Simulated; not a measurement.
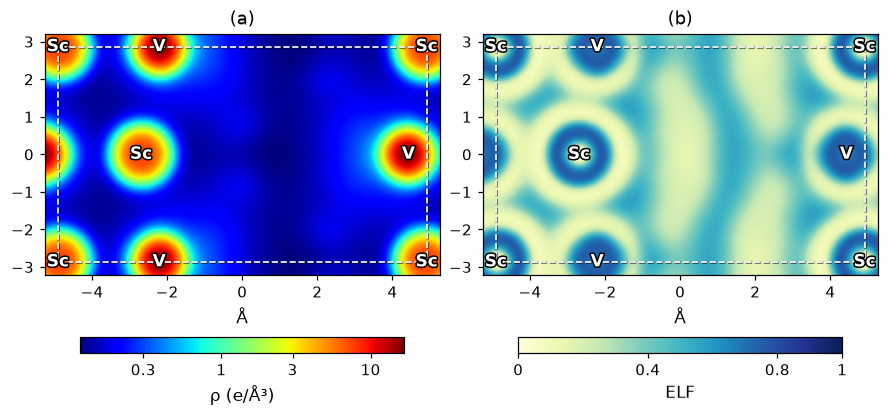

*ScV. (a) valence electron density; (b) ELF on the (101) plane of the conventional cell.*

Space group Cmcm; computed without spin polarisation.

The calculation used DFT PBEsol, scalar-relativistic, plane waves, PAW.

In a PAW calculation such maps are meaningful between the atoms, not at the nuclei.

```
Sc V
1.0
     4.87399    0.00000    0.00000
     0.00000    9.81961    0.00000
     0.00000    0.00000    3.01336
Sc V
4 4
Direct
  0.00000 0.13724 0.25000
  0.50000 0.63724 0.25000
  0.00000 0.86276 0.75000
  0.50000 0.36276 0.75000
  0.00000 0.41210 0.25000
  0.50000 0.91210 0.25000
  0.00000 0.58790 0.75000
  0.50000 0.08790 0.75000
```

Describe what can be read from this map.

The plane passes through Sc and V nuclei.
Sc–V (2.70 Å): ρ at the midpoint is about 0.19 e/Å³; the ELF is about 0.10 at the midpoint (no localised pair shows between them).
Sc–V (2.91 Å): the density is about 0.18 e/Å³ at the midpoint; the ELF is about 0.20 at the midpoint (no localised pair shows between them).
Between the atoms the lowest density in this plane is 0.11 e/Å³.
The features right at Sc and V lie inside the PAW spheres, where the map follows smoothed inner orbitals and isn't to be read closely.

Does the calculation give a band gap?

It is metallic or semimetallic at this level of theory: no gap opens.

Run time: the PBEsol cell relaxation behind this (4 atoms in its input) needed 2.7 min of wall time on one thread of Arm Neoverse V1, with a peak memory of 0.66 GiB. The command was `dft run input.yaml --threads 1 --pin off --max-ram 2560MiB --backend cpu --events-out ev --progress --plain --runs-dir out`. The host was shared, so the time is rough. The program was a development build.
